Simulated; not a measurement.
System: Na.

```yaml
crystal:
  lattice:
    - [3.74500, 0.00000, 0.00000]
    - [-1.87250, 3.24326, 0.00000]
    - [0.00000, 0.00000, 6.10304]
  atoms:
    - { symbol: Na, position: [0.14642, 0.66667, 0.22472] }
    - { symbol: Na, position: [0.85358, 0.33333, 0.77528] }
```

Space group P-1; not relaxed (largest force 0.4 eV/Å).

Computed with an electronic-structure code, DFT PBE, scalar-relativistic, plane waves, PAW.

Predict the valence pseudo-density and electron localisation function between the atoms.

Answer. Na–Na (2.99 Å): ρ at the midpoint is about 0.04 e/Å³; the ELF is about 0.10 at the midpoint; no shared electron pair shows on this line.

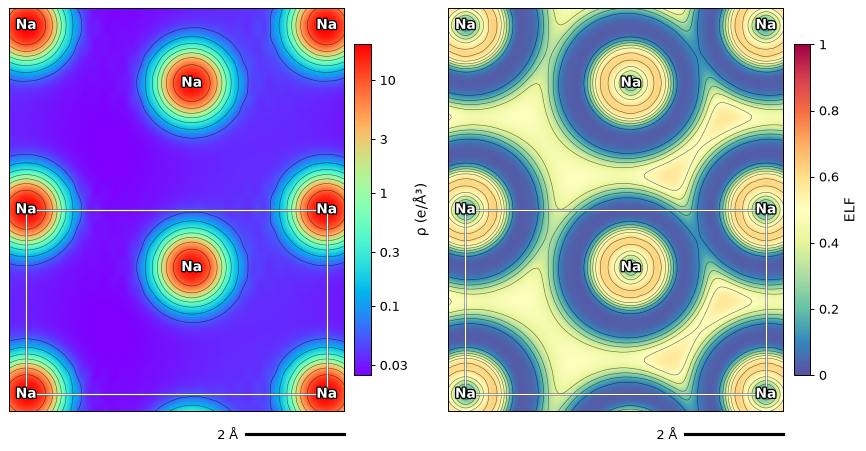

Computed valence pseudo-density and electron localisation function on the (11̄0) plane of the conventional cell, in this order. 

Core electrons are frozen (PAW), and the valence fields are smoothed inside the atomic spheres.

The PBE single point behind this (2 atoms in its input) took 23 s of wall time on one thread of AMD EPYC 9R45 (Zen 5), with a peak memory of 1.2 GiB. The host was shared, so the time is rough. The program was a development build.
